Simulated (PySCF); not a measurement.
**Single-point calculation of AlH$_{3}$O**

System: AlH$_{3}$O (AlH2(OH)), SMILES [H][Al]([H])[OH].
Method: HF/def2-TZVP, RHF, ddPCM solvent tetrahydrofuran (PySCF 2.14.0).

The geometry comes from this level: GFN2-xTB.

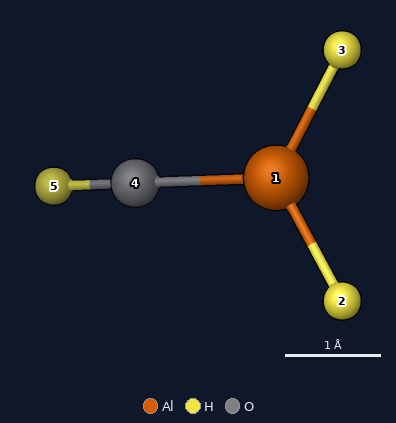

*The structure as given in the input (ball-and-stick view, seen at a tilt; atoms are numbered from 1 in the order of the input). Sticks mark near contacts.*

Results in brief

```csv
quantity,value
outcome,converged
total energy,−318.609501 hartree
solvation energy,−0.003309 hartree
basis functions,86
HOMO,−11.42 eV
LUMO,2.01 eV
dipole moment,1.41 D
hardware,"1 thread of Intel Xeon (Granite Rapids), 192 GiB of memory available, shared host"
wall time,3.9 s
peak memory,0.25 GiB
```

Input (run.py)
```python
# AlH2(OH)
from pyscf import gto, scf, solvent
from pyscf import df

mol = gto.M(
    atom='mol.xyz',
    verbose=4,
    max_memory=1860,
    symmetry=True,
    basis='def2-tzvp',
    spin=0,
)

myscf = scf.RHF(mol)
myscf = myscf.density_fit(auxbasis=df.aug_etb(mol, beta=2.0))
myscf = solvent.ddPCM(myscf)
myscf.with_solvent.eps = 7.4257  # tetrahydrofuran
myscf.kernel()

e_final = myscf.e_tot
print('Final energy', e_final)
```

File mol.xyz
```
5
AlH3O
Al     0.271770     0.451120    -0.109270
H      1.798980     0.417230    -0.221380
H     -0.481020     1.769010    -0.311810
O     -0.555450    -0.920030     0.226660
H     -1.034280    -1.717330     0.415800
```

Launch command:
```bash
OMP_NUM_THREADS=1 python run.py
```

The program's output
```
PySCF version 2.14.0

[INPUT] num. atoms = 5
[INPUT] num. electrons = 24
[INPUT] charge = 0
[INPUT] spin (= nelec alpha-beta = 2S) = 0
[INPUT] symmetry True subgroup None
[INPUT] Mole.unit = angstrom
[INPUT] Symbol           X                Y                Z      unit          X                Y                Z       unit  Magmom
[INPUT]  1 Al     0.271770000000   0.451120000000  -0.109270000000 AA    0.513570868873   0.852493249314  -0.206490373631 Bohr   0.0
[INPUT]  2 H      1.798980000000   0.417230000000  -0.221380000000 AA    3.399579503570   0.788450430952  -0.418347569456 Bohr   0.0
[INPUT]  3 H     -0.481020000000   1.769010000000  -0.311810000000 AA   -0.908996060438   3.342944411617  -0.589235502901 Bohr   0.0
[INPUT]  4 O     -0.555450000000  -0.920030000000   0.226660000000 AA   -1.049648375890  -1.738604726384   0.428325323394 Bohr   0.0
[INPUT]  5 H     -1.034280000000  -1.717330000000   0.415800000000 AA   -1.954505936115  -3.245283365499   0.785748122594 Bohr   0.0

nuclear repulsion = 53.3196485801787
point group symmetry = C1
symmetry origin: [0. 0. 0.]
symmetry axis x: [1. 0. 0.]
symmetry axis y: [0. 1. 0.]
symmetry axis z: [0. 0. 1.]
num. orbitals of irrep A = 86
number of shells = 36
number of NR pGTOs = 133
number of NR cGTOs = 86
basis = def2-tzvp
ecp = {}
ETB for O: l = 0, exps = 0.37009072714 * 2^n , n = 0..14
ETB for O: l = 1, exps = 0.3596832394503125 * 2^n , n = 0..11
ETB for O: l = 2, exps = 0.3495684254 * 2^n , n = 0..9
ETB for O: l = 3, exps = 0.6715230962267791 * 2^n , n = 0..5
ETB for O: l = 4, exps = 1.29 * 2^n , n = 0..2
ETB for H: l = 0, exps = 0.20614482 * 2^n , n = 0..8
ETB for H: l = 1, exps = 0.5743097700718665 * 2^n , n = 0..4
ETB for H: l = 2, exps = 1.6 * 2^n , n = 0..0
ETB for Al: l = 0, exps = 0.120083154226 * 2^n , n = 0..16
ETB for Al: l = 1, exps = 0.11791760094847326 * 2^n , n = 0..14
ETB for Al: l = 2, exps = 0.115791100784 * 2^n , n = 0..12
ETB for Al: l = 3, exps = 0.16032973639985815 * 2^n , n = 0..8
ETB for Al: l = 4, exps = 0.222 * 2^n , n = 0..3

******** <class 'pyscf.solvent._attach_solvent.ddPCMDFRHF'> ********
method = ddPCMDFRHF
initial guess = minao
damping factor = 0
level_shift factor = 0
DIIS = <class 'pyscf.scf.diis.CDIIS'>
diis_start_cycle = 1
diis_space = 8
diis_damp = 0
SCF conv_tol = 1e-09
SCF conv_tol_grad = None
SCF max_cycles = 50
direct_scf = False
<class 'pyscf.solvent.ddpcm.ddPCM'> does not have attributes  method
******** <class 'pyscf.solvent.ddpcm.ddPCM'> (In testing) ********

WARN: ddPCM is an experimental feature. It is still in testing.
Features and APIs may be changed in the future.

lebedev_order = 17 (110 grids per sphere)
lmax = 6
eta = 0.1
eps = 7.4257
frozen = False
equilibrium_solvation = False
radial grids:
    Treutler-Ahlrichs [JCP 102, 346 (1995); DOI:10.1063/1.469408] (M4) radial grids

becke partition: Becke, JCP 88, 2547 (1988); DOI:10.1063/1.454033
pruning grids: <function nwchem_prune>
grids dens level: 3
symmetrized grids: True
atomic radii adjust function: <function treutler_atomic_radii_adjust>
Set gradient conv threshold to 3.16228e-05
Initial guess from minao.
******** <class 'pyscf.df.df.DF'> ********
auxbasis = {'O': [[0, [np.float64(6063.56647346176), 1]], [0, [np.float64(3031.78323673088), 1]], [0, [np.float64(1515.89161836544), 1]], [0, [np.float64(757.94580918272), 1]], [0, [np.float64(378.97290459136), 1]], [0, [np.float64(189.48645229568), 1]], [0, [np.float64(94.74322614784), 1]], [0, [np.float64(47.37161307392), 1]], [0, [np.float64(23.68580653696), 1]], [0, [np.float64(11.84290326848), 1]], [0, [np.float64(5.92145163424), 1]], [0, [np.float64(2.96072581712), 1]], [0, [np.float64(1.48036290856), 1]], [0, [np.float64(0.74018145428), 1]], [0, [np.float64(0.37009072714), 1]], [1, [np.float64(736.63127439424), 1]], [1, [np.float64(368.31563719712), 1]], [1, [np.float64(184.15781859856), 1]], [1, [np.float64(92.07890929928), 1]], [1, [np.float64(46.03945464964), 1]], [1, [np.float64(23.01972732482), 1]], [1, [np.float64(11.50986366241), 1]], [1, [np.float64(5.754931831205), 1]], [1, [np.float64(2.8774659156025), 1]], [1, [np.float64(1.43873295780125), 1]], [1, [np.float64(0.719366478900625), 1]], [1, [np.float64(0.3596832394503125), 1]], [2, [np.float64(178.9790338048), 1]], [2, [np.float64(89.4895169024), 1]], [2, [np.float64(44.7447584512), 1]], [2, [np.float64(22.3723792256), 1]], [2, [np.float64(11.1861896128), 1]], [2, [np.float64(5.5930948064), 1]], [2, [np.float64(2.7965474032), 1]], [2, [np.float64(1.3982737016), 1]], [2, [np.float64(0.6991368508), 1]], [2, [np.float64(0.3495684254), 1]], [3, [np.float64(21.48873907925693), 1]], [3, [np.float64(10.744369539628465), 1]], [3, [np.float64(5.372184769814233), 1]], [3, [np.float64(2.6860923849071163), 1]], [3, [np.float64(1.3430461924535582), 1]], [3, [np.float64(0.6715230962267791), 1]], [4, [np.float64(5.16), 1]], [4, [np.float64(2.58), 1]], [4, [np.float64(1.29), 1]]], 'H': [[0, [np.float64(52.77307392), 1]], [0, [np.float64(26.38653696), 1]], [0, [np.float64(13.19326848), 1]], [0, [np.float64(6.59663424), 1]], [0, [np.float64(3.29831712), 1]], [0, [np.float64(1.64915856), 1]], [0, [np.float64(0.82457928), 1]], [0, [np.float64(0.41228964), 1]], [0, [np.float64(0.20614482), 1]], [1, [np.float64(9.188956321149863), 1]], [1, [np.float64(4.594478160574932), 1]], [1, [np.float64(2.297239080287466), 1]], [1, [np.float64(1.148619540143733), 1]], [1, [np.float64(0.5743097700718665), 1]], [2, [np.float64(1.6), 1]]], 'Al': [[0, [np.float64(7869.769595355136), 1]], [0, [np.float64(3934.884797677568), 1]], [0, [np.float64(1967.442398838784), 1]], [0, [np.float64(983.721199419392), 1]], [0, [np.float64(491.860599709696), 1]], [0, [np.float64(245.930299854848), 1]], [0, [np.float64(122.965149927424), 1]], [0, [np.float64(61.482574963712), 1]], [0, [np.float64(30.741287481856), 1]], [0, [np.float64(15.370643740928), 1]], [0, [np.float64(7.685321870464), 1]], [0, [np.float64(3.842660935232), 1]], [0, [np.float64(1.921330467616), 1]], [0, [np.float64(0.960665233808), 1]], [0, [np.float64(0.480332616904), 1]], [0, [np.float64(0.240166308452), 1]], [0, [np.float64(0.120083154226), 1]], [1, [np.float64(1931.9619739397858), 1]], [1, [np.float64(965.9809869698929), 1]], [1, [np.float64(482.99049348494646), 1]], [1, [np.float64(241.49524674247323), 1]], [1, [np.float64(120.74762337123661), 1]], [1, [np.float64(60.37381168561831), 1]], [1, [np.float64(30.186905842809153), 1]], [1, [np.float64(15.093452921404577), 1]], [1, [np.float64(7.546726460702288), 1]], [1, [np.float64(3.773363230351144), 1]], [1, [np.float64(1.886681615175572), 1]], [1, [np.float64(0.943340807587786), 1]], [1, [np.float64(0.471670403793893), 1]], [1, [np.float64(0.2358352018969465), 1]], [1, [np.float64(0.11791760094847326), 1]], [2, [np.float64(474.280348811264), 1]], [2, [np.float64(237.140174405632), 1]], [2, [np.float64(118.570087202816), 1]], [2, [np.float64(59.285043601408), 1]], [2, [np.float64(29.642521800704), 1]], [2, [np.float64(14.821260900352), 1]], [2, [np.float64(7.410630450176), 1]], [2, [np.float64(3.705315225088), 1]], [2, [np.float64(1.852657612544), 1]], [2, [np.float64(0.926328806272), 1]], [2, [np.float64(0.463164403136), 1]], [2, [np.float64(0.231582201568), 1]], [2, [np.float64(0.115791100784), 1]], [3, [np.float64(41.044412518363686), 1]], [3, [np.float64(20.522206259181843), 1]], [3, [np.float64(10.261103129590921), 1]], [3, [np.float64(5.130551564795461), 1]], [3, [np.float64(2.5652757823977304), 1]], [3, [np.float64(1.2826378911988652), 1]], [3, [np.float64(0.6413189455994326), 1]], [3, [np.float64(0.3206594727997163), 1]], [3, [np.float64(0.16032973639985815), 1]], [4, [np.float64(1.776), 1]], [4, [np.float64(0.888), 1]], [4, [np.float64(0.444), 1]], [4, [np.float64(0.222), 1]]]}
tot grids = 62686
ddPCM E_diel = -8.62791449182781e-05
Solvent Energy = -8.62791449182781e-05
init E= -318.391107433846
  HOMO = -0.324427236106068  LUMO = 0.0220762077059048  gap/eV = 9.42884
ddPCM E_diel = -0.00337462098484043
Solvent Energy = -0.00337462098484043
cycle= 1 E= -318.545071459918  delta_E= -0.154  |g|= 0.552  |ddm|= 1.52
  HOMO = -0.378514693894677  LUMO = 0.0733015729149002  gap/eV = 12.29455
ddPCM E_diel = -0.00296672696277832
Solvent Energy = -0.00296672696277832
cycle= 2 E= -318.586805468119  delta_E= -0.0417  |g|= 0.367  |ddm|= 0.451
  HOMO = -0.421316104079963  LUMO = 0.0709127514323686  gap/eV = 13.39423
ddPCM E_diel = -0.0031884027175462
Solvent Energy = -0.0031884027175462
cycle= 3 E= -318.608968631823  delta_E= -0.0222  |g|= 0.0343  |ddm|= 0.175
  HOMO = -0.419376280532774  LUMO = 0.0738505092018784  gap/eV = 13.42138
ddPCM E_diel = -0.00327491742181014
Solvent Energy = -0.00327491742181014
cycle= 4 E= -318.60949667641  delta_E= -0.000528  |g|= 0.00541  |ddm|= 0.0535
  HOMO = -0.419426074774904  LUMO = 0.0740899323910821  gap/eV = 13.42925
ddPCM E_diel = -0.00330023502709415
Solvent Energy = -0.00330023502709415
cycle= 5 E= -318.609503410689  delta_E= -6.73e-06  |g|= 0.00109  |ddm|= 0.0105
  HOMO = -0.419565722595372  LUMO = 0.0740273362407815  gap/eV = 13.43135
ddPCM E_diel = -0.00330763475609858
Solvent Energy = -0.00330763475609858
cycle= 6 E= -318.609501348994  delta_E= 2.06e-06  |g|= 0.000256  |ddm|= 0.00223
  HOMO = -0.419571337688609  LUMO = 0.0740321818298367  gap/eV = 13.43164
ddPCM E_diel = -0.00330908823770942
Solvent Energy = -0.00330908823770942
cycle= 7 E= -318.609500832809  delta_E= 5.16e-07  |g|= 5.92e-05  |ddm|= 0.000463
  HOMO = -0.419567926309824  LUMO = 0.0740362422291018  gap/eV = 13.43165
ddPCM E_diel = -0.00330920842468647
Solvent Energy = -0.00330920842468647
cycle= 8 E= -318.609500782616  delta_E= 5.02e-08  |g|= 1.71e-05  |ddm|= 7.84e-05
  HOMO = -0.419568832023117  LUMO = 0.0740360334585033  gap/eV = 13.43167
ddPCM E_diel = -0.00330919153373144
Solvent Energy = -0.00330919153373144
cycle= 9 E= -318.609500787382  delta_E= -4.77e-09  |g|= 4.2e-06  |ddm|= 2.51e-05
  HOMO = -0.419568945684667  LUMO = 0.0740361798544541  gap/eV = 13.43168
ddPCM E_diel = -0.00330917315557317
Solvent Energy = -0.00330917315557317
cycle= 10 E= -318.60950079358  delta_E= -6.2e-09  |g|= 9.5e-07  |ddm|= 7.77e-06
  HOMO = -0.419569014199716  LUMO = 0.0740361985689389  gap/eV = 13.43168
ddPCM E_diel = -0.00330916765743915
Solvent Energy = -0.00330916765743915
cycle= 11 E= -318.60950079554  delta_E= -1.96e-09  |g|= 1.22e-07  |ddm|= 1.61e-06
  HOMO = -0.419569015772858  LUMO = 0.074036202652018  gap/eV = 13.43168
ddPCM E_diel = -0.00330916720212983
Solvent Energy = -0.00330916720212983
cycle= 12 E= -318.609500795695  delta_E= -1.56e-10  |g|= 3.91e-08  |ddm|= 1.98e-07
  HOMO = -0.419569017589218  LUMO = 0.0740362017210507  gap/eV = 13.43168
```

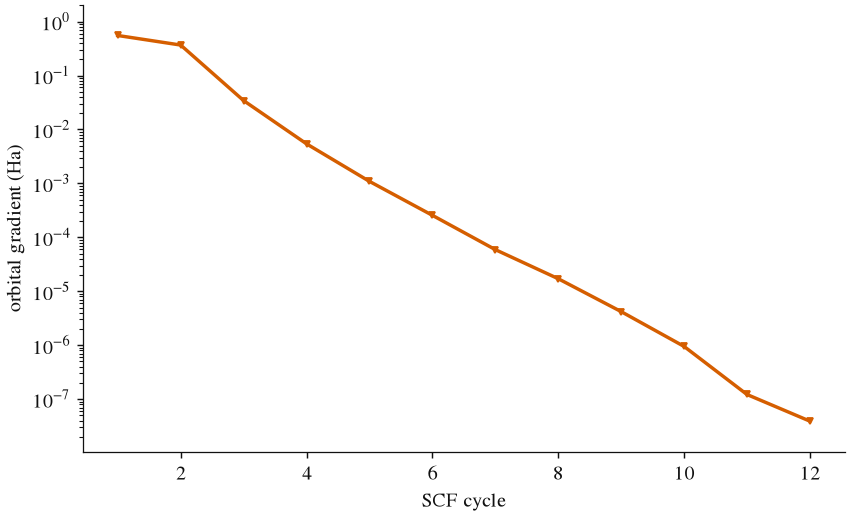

*Convergence of the self-consistent field: orbital gradient against the SCF cycle.*

The residual falls at every step.

```
ddPCM E_diel = -0.00330916719460725
Solvent Energy = -0.00330916719460725
Extra cycle  E= -318.609500795696  delta_E= -1.25e-12  |g|= 2.35e-08  |ddm|= 4.23e-08
converged SCF energy = -318.609500795696
Final energy -318.6095007956965
```

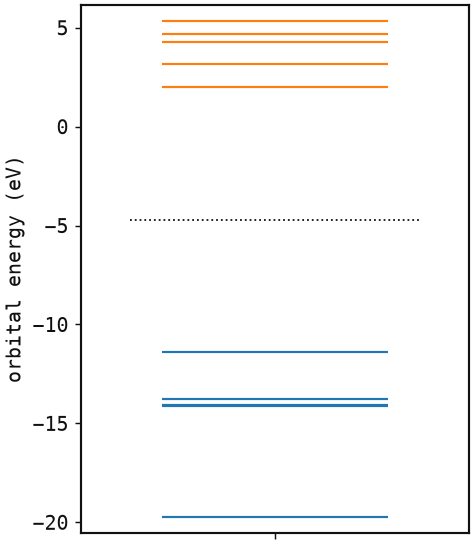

*Orbital energies near the frontier; the dotted line parts filled from empty levels, and levels within 0.02 eV of each other stand side by side.*

Highest filled −11.42 eV, lowest empty 2.01 eV, 13.43 eV apart.
